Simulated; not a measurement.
# The band structure of CsPbCl₃

CsPbCl₃, cubic, space group Pm3̄m (No. 221), with a = 5.605 Å. These bands were taken from a PBE calculation by the program (a plane-wave cutoff of 420 eV and 4 × 4 × 4 k-points). Dots are the computed points. Zero is the top of the valence band.

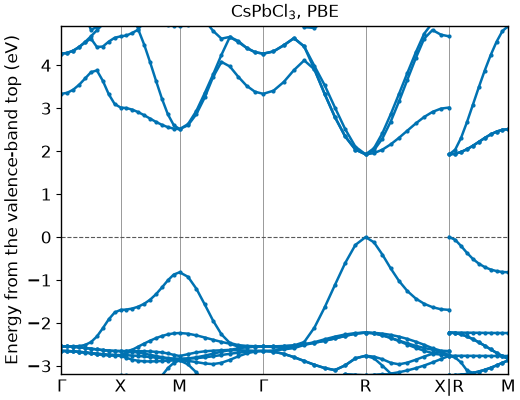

Both band edges lie at R on this path. The gap is 1.93 eV and direct on this path, to within 0.01 eV. Gaps from PBE tend to fall short of measured ones, often by a third or more. Spin–orbit coupling is left out; with Pb in the crystal it would split and shift some of these bands, gaps included.

Cost of the run (SCF and bands, PBE, CsPbCl3, 5 atoms, k-mesh 4×4×4, cutoff 420 eV): 5.2 s of wall time on 1 × NVIDIA H100 80GB HBM3 (shared by up to 3 runs) with 3 threads of AMD EPYC 7R13 (Zen 3), shared host.
